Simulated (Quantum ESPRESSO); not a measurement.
# Bands of BeTe along high-symmetry lines

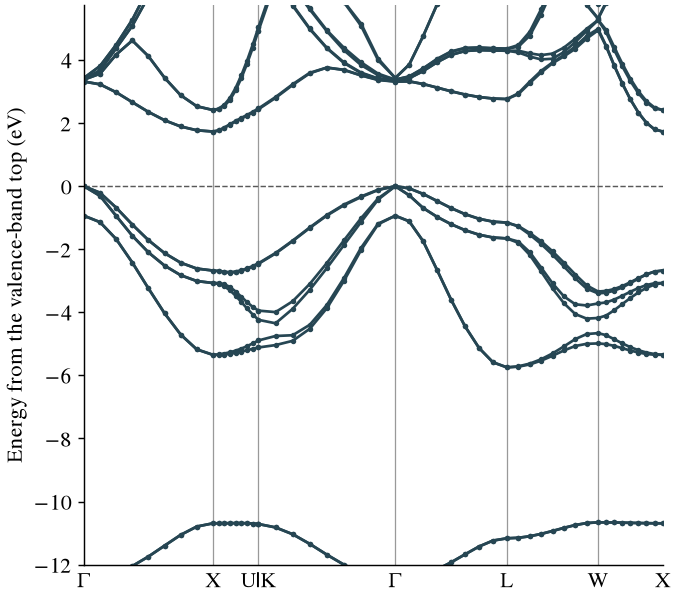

BeTe, cubic, space group F4̄3m (No. 216); a = 5.663 Å. These bands were calculated in Quantum ESPRESSO with the PBE functional and spin–orbit coupling (a plane-wave cutoff of 1197 eV). Dots are the computed points. Zero is the top of the valence band.

Along this path the valence-band top lies at Γ and the conduction-band bottom at X. The gap between them is 1.73 eV and indirect; the smallest vertical gap is 3.32 eV, at Γ. PBE as a rule gives too small a gap, so the measured one is probably larger.

```
point  highest filled (eV)  lowest empty (eV)  difference (eV)
    Γ                 0.00               3.32             3.32
    X                −2.67               1.73             4.41
    U                −2.44               2.44             4.88
    K                −2.44               2.44             4.88
    L                −1.15               2.76             3.92
    W                −3.34               4.95             8.29
```

Measured cost of this study's runs, whether or not they are used above (Quantum ESPRESSO's pw.x, PBE, spin-orbit, BeTe, 2 atoms, cutoff 88 Ry), all on 4 MPI ranks of Arm Neoverse V1, shared host:

| run | k-mesh | wall time |
| --- | --- | --- |
| SCF | 6×6×6 | 26 s |
| bands at fixed density | – | 21 s |

Each time is that of one step. Some steps read the files of earlier runs, which need not all be listed here.

[This study's Quantum ESPRESSO runs used version 7.5.]
